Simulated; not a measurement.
## Run report: NH$_{3}$, geometry relaxation

System: NH$_{3}$.
Method: RKS PBE0-D4/def2-TZVP.

Figures and captions count atoms from 1; the log counts them from 0 in places.

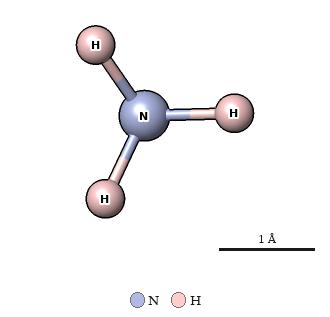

**Figure 1.** The input geometry (ball-and-stick view, seen on its broad side).

## The input
```yaml
crystal:
  periodic: [false, false, false]
  atoms:
    - {symbol: N, position_ang: [-0.003007, -0.030498, -1.207389]}
    - {symbol: H, position_ang: [-0.888304, 0.192275, -1.645410]}
    - {symbol: H, position_ang: [0.649311, 0.700454, -1.463435]}
    - {symbol: H, position_ang: [0.329039, -0.888965, -1.629220]}
basis:
  gaussian: {orbitals: def2-TZVP}
hamiltonian: {xc: pbe0, dispersion: d4}
relax: {f_tol: 0.005, max_steps: 200}
```

Run on 4 threads of Intel Xeon, 15 GiB of memory available, shared host.

Launched with:
```bash
dft run in.yaml --threads 4 --pin off --events-out ev --progress --plain --max-ram 9574MiB
```

## What the program printed
```
Functional definition: PBE0
  name "PBE0"
  cite "Adamo & Barone, J. Chem. Phys. 110, 6158 (1999) doi:10.1063/1.478522"
  cite "Perdew, Burke & Ernzerhof, Phys. Rev. Lett. 77, 3865 (1996) doi:10.1103/PhysRevLett.77.3865"
  parent pbe
  parameter a = 0.25
  parameter kappa = 0.804
  parameter beta = 0.06672455060314922
  exchange = (1 - a)*pbe_x(kappa = kappa, mu = beta*pi^2/3) + a*exact_x
  correlation = pbe_c(beta = beta)
287 factors; their error is unknown
mean field evaluation 1: about -1532.4608 eV, gradient 5.4e1 eV
mean field evaluation 2: about -1528.0191 eV, gradient 6.8e1 eV
mean field evaluation 4: about -1537.8010 eV, gradient 1.4e-1 eV
mean field evaluation 8: about -1537.7992 eV, gradient 2.2e-1 eV
mean field -1537.79929935 eV, -56.5130818934 hartree, gradient 2.9e-5 eV, S^2 0.000000; 0 other end points of the search recorded, 0 dependent functions left out
the calculation of the forces begins
reference -1537.79931564 eV, -56.5130824919 hartree; 5, 5 occupied and 44, 44 virtual orbitals, 287 factors
relax step   1: F+E_penalty+E_count = -1537.80841396 eV  Δ(F+E_penalty+E_count) = +0.000e0 eV  max|allowed force component| = 8.082e-3 eV/Å  Δτ_max = 0.0000 Å  (20 SCF iters, accepted)
these checks for a lower state are left out or cut short: starts, cluster_reference, orbital_swaps, neighbouring_geometries, increment
287 factors; their error is unknown
mean field evaluation 16: about -1537.8010 eV, gradient 5.2e-5 eV
mean field -1537.79930919 eV, -56.5130822550 hartree, gradient 8.6e-6 eV, S^2 0.000000; 0 other end points of the search recorded, 0 dependent functions left out
the calculation of the forces begins
reference -1537.79932547 eV, -56.5130828534 hartree; 5, 5 occupied and 44, 44 virtual orbitals, 287 factors
relax step   2: F+E_penalty+E_count = -1537.80842398 eV  Δ(F+E_penalty+E_count) = -1.003e-5 eV  max|allowed force component| = 5.685e-3 eV/Å  Δτ_max = 0.0005 Å  (25 SCF iters, accepted)
these checks for a lower state are left out or cut short: starts, cluster_reference, orbital_swaps, neighbouring_geometries, increment
287 factors; their error is unknown
mean field -1537.79930485 eV, -56.5130820953 hartree, gradient 8.6e-6 eV, S^2 0.000000; 0 other end points of the search recorded, 0 dependent functions left out
the calculation of the forces begins
reference -1537.79932112 eV, -56.5130826935 hartree; 5, 5 occupied and 44, 44 virtual orbitals, 287 factors
relax step   3: F+E_penalty+E_count = -1537.80842238 eV  Δ(F+E_penalty+E_count) = +1.600e-6 eV  max|allowed force component| = 1.093e-2 eV/Å  Δτ_max = 0.0009 Å  (25 SCF iters, rejected (line search))
these checks for a lower state are left out or cut short: starts, cluster_reference, orbital_swaps, neighbouring_geometries, increment
287 factors; their error is unknown
mean field evaluation 32: about -1537.7993 eV, gradient 4.9e-5 eV
mean field -1537.79931157 eV, -56.5130823424 hartree, gradient 8.6e-6 eV, S^2 0.000000; 0 other end points of the search recorded, 0 dependent functions left out
the calculation of the forces begins
reference -1537.79932785 eV, -56.5130829407 hartree; 5, 5 occupied and 44, 44 virtual orbitals, 287 factors
relax step   4: F+E_penalty+E_count = -1537.80842719 eV  Δ(F+E_penalty+E_count) = -3.203e-6 eV  max|allowed force component| = 1.049e-3 eV/Å  Δτ_max = 0.0004 Å  (25 SCF iters, accepted)
```

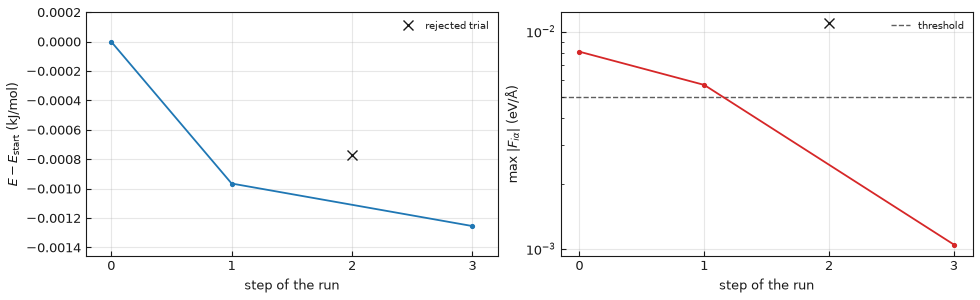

**Figure 2.** Progress of the relaxation, step by step (the first geometry is step 0 here and step 1 in the log). The atoms keep their places after the best rigid fit (all moves are under 0.005 Å). Over 3 geometry steps the energy falls by next to nothing (0.0 kJ/mol). Largest force component: 0.0081 eV/Å at the start, 0.001 eV/Å at the end. The line search rejected the trial step at point 2 (counted from 0) and went back.

```
287 factors; their error is unknown
mean field -1537.79931157 eV, -56.5130823424 hartree, gradient 8.6e-6 eV, S^2 0.000000; 1 other end points of the search recorded, 0 dependent functions left out
the calculation of the forces begins
reference -1537.79932785 eV, -56.5130829407 hartree; 5, 5 occupied and 44, 44 virtual orbitals, 287 factors
Total energy: -1537.80844347 eV, -56.5134179334 hartree
Atom 0 at    -0.003356    -0.030778    -1.206785 Å, force     0.000596     0.000465     0.001049 eV/Å
Atom 1 at    -0.888122     0.192816    -1.645502 Å, force     0.000105    -0.000279    -0.000484 eV/Å
Atom 2 at     0.648894     0.699833    -1.463843 Å, force    -0.000333    -0.000276    -0.000140 eV/Å
Atom 3 at     0.329623    -0.888605    -1.629324 Å, force    -0.000368     0.000090    -0.000426 eV/Å
Dipole moment:     0.031419     0.030142    -0.349846 e Å
```

## Trajectory as extended XYZ (Å, eV, eV/Å), 4 frames, from step=1 to step=4
```
4
Properties=species:S:1:pos:R:3:forces:R:3 step=1 energy=-1537.80841
N    -0.0030   -0.0305   -1.2074   -0.0066  -0.0032   0.0065
H    -0.8883    0.1923   -1.6454    0.0031   0.0068  -0.0001
H     0.6493    0.7005   -1.4634   -0.0046  -0.0073  -0.0051
H     0.3290   -0.8890   -1.6292    0.0081   0.0036  -0.0013
4
Properties=species:S:1:pos:R:3:forces:R:3 step=2 energy=-1537.80842
N    -0.0032   -0.0306   -1.2071   -0.0048  -0.0035   0.0057
H    -0.8882    0.1926   -1.6454    0.0006   0.0031  -0.0008
H     0.6490    0.7001   -1.4636    0.0004  -0.0005  -0.0035
H     0.3294   -0.8888   -1.6293    0.0038   0.0008  -0.0013
4
Properties=species:S:1:pos:R:3:forces:R:3 step=3 energy=-1537.80842 accepted=F
N    -0.0035   -0.0309   -1.2064    0.0099   0.0070  -0.0109
H    -0.8881    0.1929   -1.6456    0.0043  -0.0026   0.0023
H     0.6489    0.6999   -1.4640   -0.0098  -0.0104   0.0052
H     0.3297   -0.8886   -1.6295   -0.0044   0.0061   0.0035
4
Properties=species:S:1:pos:R:3:forces:R:3 step=4 energy=-1537.80843
N    -0.0034   -0.0308   -1.2068    0.0006   0.0005   0.0010
H    -0.8881    0.1928   -1.6455    0.0001  -0.0003  -0.0005
H     0.6489    0.6998   -1.4638   -0.0003  -0.0003  -0.0001
H     0.3296   -0.8886   -1.6293   -0.0004   0.0001  -0.0004
```

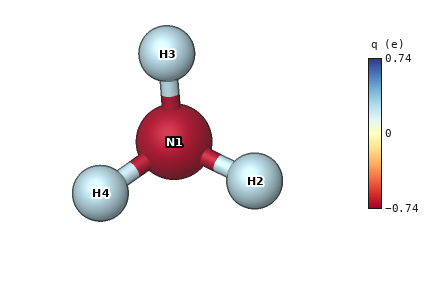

**Figure 3.** Mulliken charges, as the colour of each atom (ball-and-stick view, seen on its broad side; atoms are numbered from 1 in the order of the input; Mulliken charges depend strongly on the basis). By element: N −0.70 and H +0.23 e.

## Key numbers

```json
{"quantity": "outcome", "value": "converged"}
{"quantity": "total energy", "value": "−1537.8084 eV"}
{"quantity": "mean-field energy", "value": "−1537.7993 eV"}
{"quantity": "dispersion energy", "value": "−0.0091 eV"}
{"quantity": "SCF solution under orbital rotations", "value": "stable"}
{"quantity": "largest force (length of the vector) at the end", "value": "0.001 eV/Å"}
{"quantity": "dipole moment", "value": "1.69 D"}
{"quantity": "peak memory", "value": "0.43 GiB"}
```

The PBE0-D4/def2-TZVP relaxation behind this (4 atoms in its input) took 0.5 s of wall time on 4 threads of Intel Xeon 6975P-C. The machine was shared, and the program was a development build.
